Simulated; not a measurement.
# V_Ga (−2) in a 72-atom cell of GaN (P6_3mc), part 2 of 2

Wanted: the geometry of V_Ga at charge −2 in GaN (P6_3mc), and the states that it brings. We take a cell of 72 host atoms with 1 Ga taken out.

Plane-wave PAW DFT, r2SCAN; relaxation and single points of a defect supercell at fixed charge in a uniform background.

So far: The structure; Relaxing the atoms, r2SCAN.

## 2. Relaxing the atoms, r2SCAN (continued)

Level of this step: plane-wave PAW DFT, r2SCAN; relaxation of all atoms of a defect supercell at fixed charge in a uniform background; PAW set soft_1.

The steps of the relaxation:

```csv
step,energy less that of the first step (eV),largest force component (eV/Å)
1,0.0000,2.6108
2,-2.0340,1.2315
3,-1.4004,2.3347
4,-2.6073,0.2289
5,-2.5881,0.3950
6,-2.6166,0.0369
7,-2.6168,0.0166
```

Relaxation steps 3, 5 were tried and not accepted.

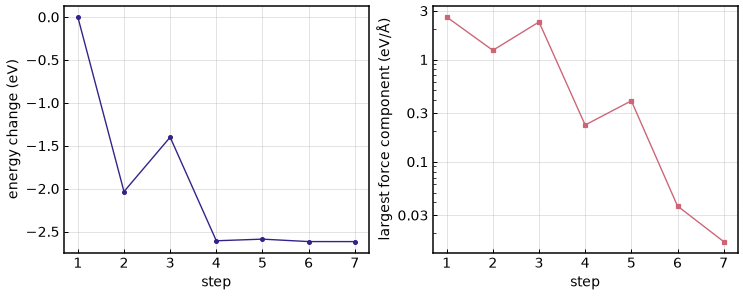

Energy and largest force along the relaxation.

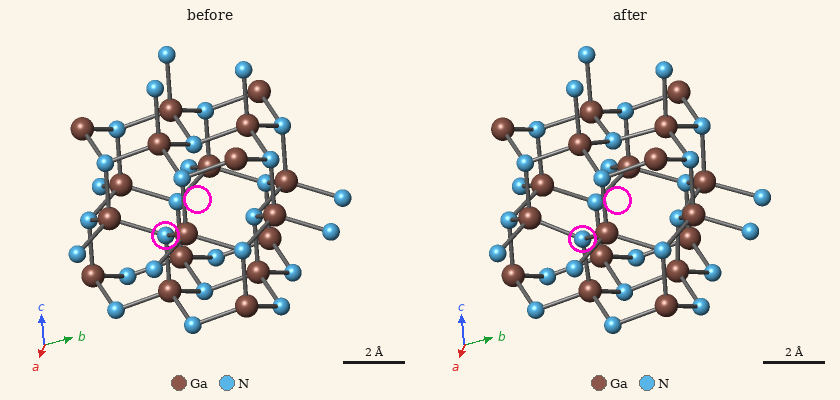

Before and after: the atoms that start within 5 Å of the centre. N34, which moves most, is ringed if it is among them. A ring with no atom in it marks the empty centre.

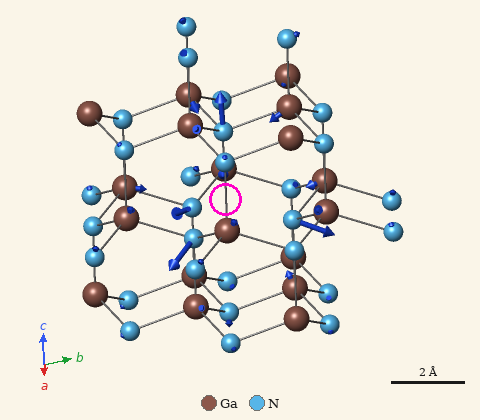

Displacements in the relaxation from the typed sites near the centre, exaggerated, the mean shift taken out; the longest in the cell stands for 0.19 Å. A ring marks the centre wherever it is empty.

The atoms that moved most (Å, from the sites as typed, ahead of the random displacement, the mean shift of all atoms taken out):

```csv
atom,dx,dy,dz,length
N34,0.153,-0.089,-0.070,0.190
N42,-0.004,0.140,-0.059,0.152
N11,-0.123,-0.066,-0.059,0.151
N39,0.012,-0.007,0.142,0.143
Ga13,0.044,0.021,-0.035,0.060
Ga44,0.004,-0.048,-0.035,0.060
Ga41,0.028,-0.042,-0.006,0.051
Ga10,0.050,-0.003,-0.005,0.050
```

The largest force component ends at 0.0166 eV/Å, within the tolerance of 0.02 eV/Å. The energy fell by 2.62 eV, counted from the randomly displaced start.

The atoms nearest to the centre after the run:

```csv
atom,distance (Å)
N42,2.095
N11,2.100
N39,2.101
N34,2.128
Ga44,3.126
Ga13,3.128
Ga40,3.136
Ga41,3.136
Ga9,3.139
Ga65,3.140
Ga10,3.140
Ga36,3.142
Ga2,3.145
Ga57,3.154
Ga26,3.157
Ga33,3.165
```

## 3. Single point on the relaxed structure

Defect states can disperse in a cell of this size, so the energy is taken again at a 2×2×2 shifted mesh, on the relaxed structure. This run also reports how far each state near the gap is spread, and the spin density at the nuclei.

The sampling is now a 2×2×2 shifted mesh.

File qm2_M1.point/input.yaml:

```yaml
crystal:
  checkpoint: "../qm2_M1.relax.run"
  host: checkpoint
total_charge: -2
basis:
  ecutwfc: 500
  xc_grid: 2
hamiltonian:
  xc: r2scan
  pseudopotentials: { kind: paw, paw: { folder: soft_1 } }
kpoints:
  mp_grid: { grid: [2, 2, 2], shift: [0.5, 0.5, 0.5] }
magnetization:
  spin_polarized: true
  initial_magnetization: 1
  spin_locking: { lock_magnetization: hard }
scf:
  occupations: { method: fermi_dirac, width: 0.01 }
  max_iter: 100
output:
  forces: true
  eigenvalues: true
  charged_corrections:
    epsilon: [5.83, 5.83, 6.02]
    static_epsilon: [10.1, 10.1, 11.19]
    defect_position: [0.444444, 0.555556, 0.499553]
  eigenstates: { localisation: true }
  populations: true
  efg: {}
checkpoint:
  read: "../qm2_M1.relax.run"
  write: "../qm2_M1.point.run"
  compress: false
  write_wavefunctions: false
  write_every: 100000
```

Run with:

```
$ dft run input.yaml --threads 8 --pin off --max-ram 15073MiB --backend cpu --events-out ev --progress --plain --runs-dir out
```

Numbers of over 12 decimals in the logs are rounded to 6 here.

The log of the run:

```text
[...]
crystal.checkpoint: the structure is that of <dir>, a `relax` run, at its step 7: its result, under r2scan at a charge of -2 e; 71 atoms read, 0 with a starting moment; crystal.structure_sha256 for this input is
[...]
Crystal: 71 atoms, lattice volume = 818.845 Å³
Basis set: ecut = 500 eV, 20899 PW (Γ), exchange–correlation on 144×144×160 points (8 copies of the dense FFT grid, shifted against one another)
Bands: 390, of which v1, the nominal top of the filled ones, is band 319 counted from 1 (318 counted from 0)
Symmetry: 1 space group operations
[...]
k-points: 4 of 8 (time reversal used)
[...]
Stability of the state it starts from, as read at its close in the collinear treatment: not read, because the mixer in use, unlike msr1, does not test its closes by its own steps (another_mixer); its run was given moments
Starting moments: Σ|m| = 1 μB on 71 of 71 sites; this step starts from the density that it was given
[...]
SCF iter  17: F=-146532.568395 eV  HF=-146532.568395 eV  |F-HF|=1.75e-9  |Δ(HF+E_count)|=   5.70e-9  Δρ=6.87e-7 (↑5.37e-7 ↓6.87e-7)  dr2=8.04e-9  dr2_τ=8.02e-11  dr2_m=3.14e-10  M=1.000 μB ∫|m|=1.216 μB  ethr=6.19e-12  ⟨swp⟩=3.0  Hψ=6872  notcnv=0
SCF 1 converged in 17 iterations: F = -146532.568395 eV  dr2 = 8.04e-9
[...]
this state was not tested for a lower state beside it, because the mixer in use, unlike msr1, does not test its closes by its own steps (another_mixer; see scf.mixing.algorithm and scf.lower_state_search)
SCF converged after 17 iterations
Magnetization: 1.0000 μB (319.0000 up, 318.0000 down)
Absolute magnetization: 1.2166 μB (∫|ρ↑−ρ↓|, with the PAW one-centre terms)
[...]
Per-site moments (μB) at R_I (Å): [(-1.7437024798771654e-5, 0.800131), (0.00079429, 0.768371), (0.000321027, 0.799768), [... 68 left out ...]
Free energy (F): -146532.568395 eV
[...]
Internal energy: -146532.561649 eV  (E = F + TS)
E sigma→0 (E₀):  -146532.565022 eV
Entropy (-TS):   -0.006745 eV (-0.095 meV/atom)
Fermi energy:    10.128235 (↑ 11.043551, ↓ 10.128235) eV
[...]
--- Forces (eV/Å), atoms counted from 1 ---
  atom   1  Ga     0.04356859     0.01224010     0.01715675
  atom   2  Ga     0.14005693    -0.07884002     0.07654124
  [... 6 atoms left out ...]
  atom   9  Ga     0.02435781     0.01546865    -0.12179879
  [... 1 atom left out ...]
  atom  11  N     -0.02174821    -0.03219295     0.00320398
  [... 1 atom left out ...]
  atom  13  Ga    -0.02451547     0.00217578     0.01745167
  [... 20 atoms left out ...]
  atom  34  N      0.08123289    -0.04113829    -0.03828979
  [... 4 atoms left out ...]
  atom  39  N     -0.05325854     0.03122106     0.06838020
  atom  40  Ga    -0.00125785    -0.03233058    -0.12378007
  atom  41  Ga    -0.10043009     0.14905277     0.02875343
  atom  42  N      0.02382490     0.03136692     0.00281143
  [... 1 atom left out ...]
  atom  44  Ga    -0.01645672     0.01594383     0.01894590
  [... 20 atoms left out ...]
  atom  65  Ga     0.13363299    -0.08226492     0.07391285
  [... 6 atoms left out ...]
  max |Σ_I F_I| component: 6.39e-3 eV/Å
--- PAW observables at the nuclei: V_zz in 10²¹ V/m², potentials from the cell's mean, atoms counted from 1 ---
  [... 16 lines on atoms farther from the defect left out ...]
  atom   9  Ga V_zz =    -6.245850   η = 0.2845   by run symmetry: allowed
            electrostatic potential = -4135.043626 V   contact ρ = 191345.591883 e/Å³   contact ρ_s (e/Å³): all electrons -0.252839, valence -0.249061
  [... 2 lines on atoms farther from the defect left out ...]
  atom  11  N  V_zz =    -2.333471   η = 0.1711   by run symmetry: allowed
[...]
atom  13  Ga V_zz =    -7.446493   η = 0.2369   by run symmetry: allowed
[...]
atom  34  N  V_zz =    +1.106321   η = 0.2999   by run symmetry: allowed
[...]
atom  39  N  V_zz =    -4.753335   η = 0.0146   by run symmetry: allowed
[...]
atom  40  Ga V_zz =    -6.255293   η = 0.2819   by run symmetry: allowed
[...]
atom  41  Ga V_zz =    -6.385436   η = 0.1202   by run symmetry: allowed
[...]
atom  42  N  V_zz =    -2.354431   η = 0.1683   by run symmetry: allowed
[...]
atom  44  Ga V_zz =    -7.435042   η = 0.2394   by run symmetry: allowed
[...]
atom  65  Ga V_zz =    -5.926178   η = 0.2301   by run symmetry: allowed
[...]
F Makov-Payne    = n/a  (the rows are of the electrons' constant alone; dft place-levels tells what screens the charge)
[...]
--- Band table (eV; the first three rows and the last of 8) ---
[...]
[... further k-points left out ...]
--- Löwdin populations: 71 sites ---
  site symbol       q [e]    m [muB]
     0     Ga     12.1704    -0.0002
     1     Ga     12.1669    -0.0103
  [... 6 atoms left out ...]
     8     Ga     12.1688    -0.0090
  [... 1 atom left out ...]
    10      N      5.8029     0.2226
  [... 1 atom left out ...]
    12     Ga     12.1706    -0.0008
  [... 20 atoms left out ...]
    33      N      5.7229     0.4650
  [... 4 atoms left out ...]
    38      N      5.8593     0.0248
    39     Ga     12.1687    -0.0089
    40     Ga     12.1687    -0.0106
    41      N      5.8033     0.2212
  [... 1 atom left out ...]
    43     Ga     12.1706    -0.0008
  [... 20 atoms left out ...]
    64     Ga     12.1669    -0.0102
  [... 6 atoms left out ...]
  spilling = 0.001891 (of n_electrons = 637.000000)
```

Wall time 4.6 min (8 threads of Arm Neoverse V2, shared host); peak memory 11 GiB.

In the SCF lines HF is the Harris–Foulkes energy and dr2 the Hartree energy of the density residual, in eV; the loop may stop once dr2 is under the threshold and the program's other checks hold. Hψ counts applications of the Hamiltonian.

Under r2SCAN at a 2×2×2 shifted mesh the largest force component on this structure is 0.33 eV/Å, so it isn't at rest in these settings.

From eigenstates.tsv, first k-point; energies on the run's zero. The participation number counts the atoms that a state is spread over, of 71; bands count from 0.

```csv
spin,band,energy (eV),occupation,participation,largest share on,share
down,312,8.576,1.00,39.8,N11,0.06
down,313,8.708,1.00,44.5,N11,0.05
down,314,8.795,1.00,43.1,N19,0.05
down,315,9.115,1.00,9.6,N39,0.18
down,316,9.562,1.00,6.1,N11,0.29
down,317,9.890,1.00,5.3,N39,0.37
down,318,10.219,0.00,3.9,N34,0.47
down,319,13.039,0.00,66.8,N24,0.02
down,320,13.774,0.00,58.7,N31,0.03
down,321,13.905,0.00,59.3,N35,0.03
down,322,14.086,0.00,61.7,Ga48,0.03
up,313,8.563,1.00,35.0,N34,0.08
up,314,8.700,1.00,43.6,N11,0.05
up,315,8.768,1.00,33.7,N42,0.08
up,316,9.064,1.00,7.3,N11,0.26
up,317,9.317,1.00,7.7,N11,0.22
up,318,9.684,1.00,3.2,N39,0.55
up,319,13.019,0.00,67.0,N54,0.02
up,320,13.757,0.00,58.9,N31,0.03
up,321,13.881,0.00,59.4,N35,0.03
up,322,14.079,0.00,61.2,Ga48,0.03
up,323,14.100,0.00,61.2,Ga22,0.03
```

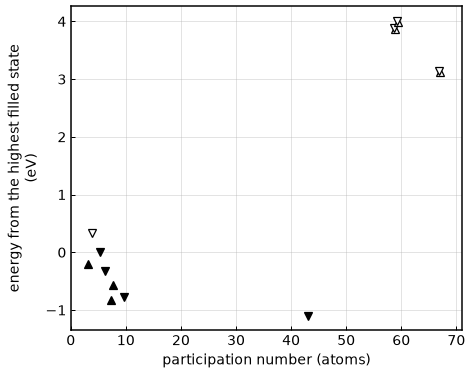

States next to the filling edge at the first k-point: energy against spread. Filled marks are occupied, open marks empty; triangles up and down are the spins.

Löwdin populations of the atoms near the centre, and their excess over far atoms of the same element, which can also hold differences between inequivalent host sites (the log counts sites from 0):

```csv
atom,distance from the centre (Å),electrons,excess
N42,2.10,5.803,-0.031
N11,2.10,5.803,-0.032
N39,2.10,5.859,0.025
N34,2.13,5.723,-0.112
Ga44,3.13,12.171,0.001
Ga13,3.13,12.171,0.001
Ga40,3.14,12.169,-0.001
Ga41,3.14,12.169,0.000
```

The largest moments in the atoms' spheres: N34 0.33, N11 0.16, N42 0.15, N58 0.05, N27 0.05, N50 0.03 μB.

Isotropic hyperfine couplings from the contact spin densities (Fermi contact term with core polarisation, no dipolar part), the largest:

```csv
atom,isotope,distance from the centre (Å),contact spin density (e/Å³),A (MHz)
Ga57,69Ga,3.15,-0.560,-89.2
Ga26,69Ga,3.16,-0.559,-89.2
Ga33,69Ga,3.16,-0.450,-71.8
Ga10,69Ga,3.14,-0.367,-58.5
Ga41,69Ga,3.14,-0.366,-58.3
Ga2,69Ga,3.15,-0.348,-55.5
Ga65,69Ga,3.14,-0.347,-55.3
Ga9,69Ga,3.14,-0.253,-40.3
Ga40,69Ga,3.14,-0.251,-40.1
N34,14N,2.13,0.567,27.1
```

From the caveats of place-levels on the r2SCAN run of this state at a 2×2×2 shifted mesh, each cut to its opening words:

- charge −2 (1 μB): it parts from the run at its places by a charge that spreads by about 1.5 Å along one vector (1.4 Å or more is wide), by its potential at epsilon [5.83, 5.83, [...]
- charge −2 (1 μB): its alignment with the host at atomic sites is doubtful: the mean over the far sites moves by +0.0591 eV from their farther parts to their nearer, more than [...]
- charge −2 (1 μB): the host's ions (past the first shell or, of a walk that freed a part, those that it held) aren't shown at rest: they stand up to 0.063 Å off their sites, 0.79 [...]
- charge −2 (1 μB): flagged: stability check not made

## 4. Results

```
charge                                                                 : −2
total moment                                                           : 1.00 μB, locked in the input
energy gained in the first finished relaxation of this state as set up : 2.62 eV, from the randomly displaced start
largest displacement from the ideal sites                              : 0.19 Å
atoms nearest to the centre                                            : N 2.10, N 2.10, N 2.10, N 2.13, Ga 3.13, Ga 3.13, Ga 3.14, Ga 3.14, Ga 3.14, Ga 3.14, Ga 3.14, Ga 3.14, Ga 3.15, Ga 3.15 Å
correction by place-levels, image charge and alignment (r2SCAN)        : 1.49 eV
states at the filling edge                                             : filled in part
largest moment in an atom's sphere                                     : 0.33 μB on N34
```

In words: At charge −2 the cell relaxes by 2.62 eV from its start (a figure that depends in part on that start) in its first finished relaxation; after the last one (r2SCAN) atoms stand up to 0.19 Å from the ideal sites. place-levels (r2SCAN) holds charge −2 at 1 μB, and puts (−1/−2) at 1.45 eV and (−2/−3) at 1.96 eV above the valence top, with a gap of 2.35 eV. The energy fell by 2.617 eV from the randomly displaced start; against the sites as typed, N34 ends farthest off, by 0.19 Å, once the mean shift is taken out. Against a neutral run at the same places, place-levels reads the difference in charge as wide (1.47 Å where it is widest against the cell, wide from 1.43 Å); the carrier so read can be that of either run. Under r2SCAN at a 2×2×2 shifted mesh, some levels at the filling edge are filled in part, under a smearing of 0.01 eV. Limits: r2SCAN makes the gap too small and tends to spread out bound carriers; force components of up to 0.33 eV/Å remain in a run at the final settings.

[Logs are printed without paths, hosts, clocks, repeated set-up lines and the standing remarks that a program may print on its own settings, such as how far it seeks lower states.]

[Hosts, paths, dates, database ids (printed as entryN), source tags and the programs' standing remarks are cut or masked in the printed files.]

[A defect's name tells the site on which it was built; relaxed atoms can leave that site.]

[For some hosts the program warned that the k-mesh of the response run may be too coarse for force constants and the static dielectric constant; such warnings are not shown here.]
